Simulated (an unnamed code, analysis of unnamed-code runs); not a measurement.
**Does the charge change how O moves in TaAlO4 (C2/m)?**

One jump of O in TaAlO4 (C2/m) at several charges. The case: V_O hop (2.5 Å).

Program: analysis of the unnamed code runs 0.2.0. Level of theory: migration barriers of one hop by charge state from climbing-image bands, LDA; no image-charge correction, which largely cancels along a path. Results are calculated unless marked as measured.

### Step 1. Set-up

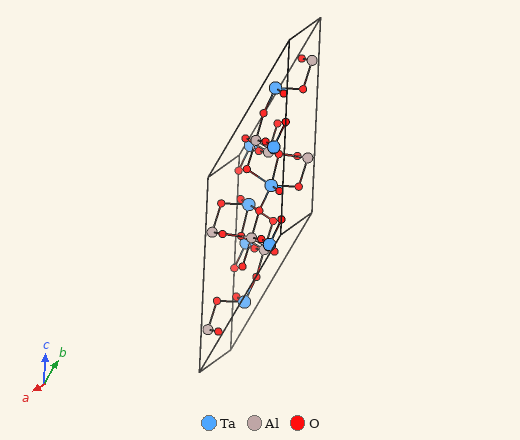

The cell as given, slightly off an axis (tantalum blue, aluminium light grey, oxygen red).

The cell holds 47 atoms: 8 Ta, 8 Al and 31 O. Its edges and angles: a = 7.420 Å, b = 11.800 Å, c = 12.622 Å, α = 35.2°, β = 95.8°, γ = 78.5°. It derives from TaAlO4 (space group C2/m). Nearest the centre at fractional (0.500, 0.500, 0.500): O30 at 1.26 Å, Ta6 at 1.63 Å, Ta3 at 1.64 Å, O24 at 2.60 Å, O21 at 2.60 Å, O17 at 2.60 Å, O20 at 2.60 Å, Al10 at 2.97 Å.

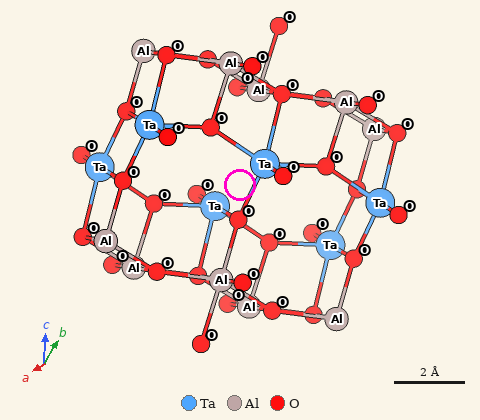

The atoms within 5 Å of the centre. A ring marks the middle of the ideal hop wherever no atom is near it.

As a file:

```xyz
47
Lattice="-1.9514 3.7499 6.0986 10.1004 0.0000 6.1006 12.0518 3.7499 0.0020" Properties=species:S:1:pos:R:3 pbc="T T T"
Ta    6.8499    1.8750    1.4160
Ta   12.8758    3.7499    1.4170
Ta   10.9244    3.7499    7.5156
Ta   16.9503    5.6249    7.5166
Ta    3.2505    1.8750    4.6846
Ta    9.2763    3.7499    4.6856
Ta    7.3249    3.7499   10.7842
Ta   13.3508    5.6249   10.7852
Al    6.8441    1.8750    5.0082
Al   12.8700    3.7499    5.0092
Al    0.8183    3.7499    5.0071
Al    6.8441    5.6249    5.0082
Al   13.3566    1.8750    7.1930
Al   19.3825    3.7499    7.1941
Al    7.3307    3.7499    7.1920
Al   13.3566    5.6249    7.1930
O    11.4182    1.8750    7.3326
O    17.4441    3.7499    7.3336
O     5.3924    3.7499    7.3316
O    11.4182    5.6249    7.3326
O     8.7825    1.8750    4.8686
O    14.8084    3.7499    4.8696
O     2.7566    3.7499    4.8676
O     8.7825    5.6249    4.8686
O     5.0328    1.8750    5.2826
O     9.1073    3.7499   11.3822
O    15.1332    5.6249   11.3832
O     5.0676    1.8750    0.8180
O    11.0935    3.7499    0.8190
O     9.1421    3.7499    6.9176
O    15.1680    5.6249    6.9186
O     3.3979    1.8750    2.8896
O     9.4238    3.7499    2.8906
O     7.4724    3.7499    8.9891
O    13.4983    5.6249    8.9902
O     6.7025    1.8750    3.2110
O    12.7284    3.7499    3.2120
O    10.7770    3.7499    9.3106
O    16.8029    5.6249    9.3116
O    13.2386    1.8750    5.2341
O    19.2645    3.7499    5.2351
O     7.2127    3.7499    5.2331
O    13.2386    5.6249    5.2341
O     6.9622    1.8750    6.9671
O    12.9881    3.7499    6.9681
O     0.9363    3.7499    6.9661
O     6.9622    5.6249    6.9671
```

The cell's shortest repeat is 7.4 Å.

### Step 2. The bands

Climbing-image bands with the unnamed code at the zone centre alone, on 4 threads of Arm Neoverse V2, shared host:

| charge | moment (μB) | images | iterations | energies along the band (eV) | time |
| --- | --- | --- | --- | --- | --- |
| +2 | 0 | 5 | 6 | 0.00, 0.07, 0.15, 0.19, 0.15, 0.07, 0.00 | 2.1 min |
| 0 | 0 | 5 | 8 | 0.00, 0.56, 2.30, 3.24, 2.30, 0.55, 0.00 | 2.7 min |
| +1 | 1 | 5 | 19 | 0.00, 0.55, 1.38, 1.41, 1.28, 0.41, 0.00 | 13 min |

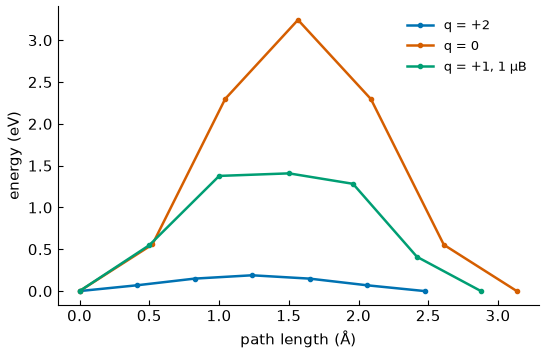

Energy along the path, by charge.

### Step 3. Barriers and rates

Arrhenius rates with an assumed prefactor of 1e13 per second. Hop rate against temperature:

| temperature (K) | charge +2 (1/s) | charge +0 (1/s) | charge +1, moment 1 (1/s) |
| --- | --- | --- | --- |
| 200 | 1.7e8 | 1.9e-69 | 3.4e-23 |
| 300 | 6.7e9 | 3.3e-42 | 2.2e-11 |
| 400 | 4.2e10 | 1.4e-28 | 1.8e-5 |
| 600 | 2.6e11 | 5.8e-15 | 15.0 |
| 800 | 6.5e11 | 3.7e-8 | 13548 |
| 1000 | 1.1e12 | 4.5e-4 | 8.0e5 |

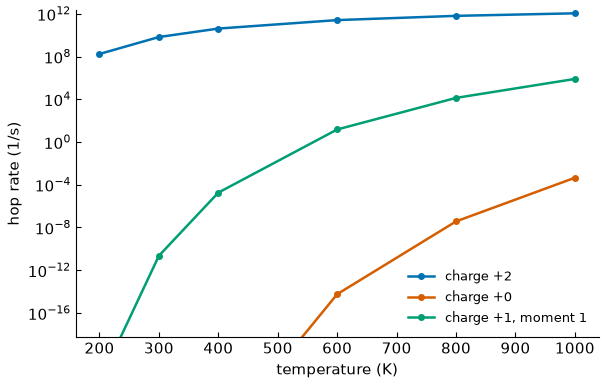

Hop rate, plotted against temperature.

### Step 4. What came out

```json
{"barrier at charge plus 2": "0.19 eV", "barrier at charge 0": "3.24 eV", "barrier at charge plus 1, 1 μB": "1.41 eV"}
```

What this shows: The barrier is lowest at charge +2 (0.19 eV) and highest at 0 (3.24 eV). No image-charge correction is applied. The order of the top as a saddle was not checked for all atoms, so a bent path could be lower. What this leaves open: sampling at the zone centre alone can move energies of charged and open-shell states by tenths of an eV or more in cells of this size; periodic copies of the defect are only 7.4 Å apart; spin–orbit coupling, which can matter with heavy atoms, is left out.

[Logs are printed without paths, hosts, clocks, repeated set-up lines and the standing remarks that a program may print on its own settings, such as how far it seeks lower states.]

[Hosts, paths, dates, database ids (printed as entryN), source tags and the programs' standing remarks are cut or masked in the printed files.]
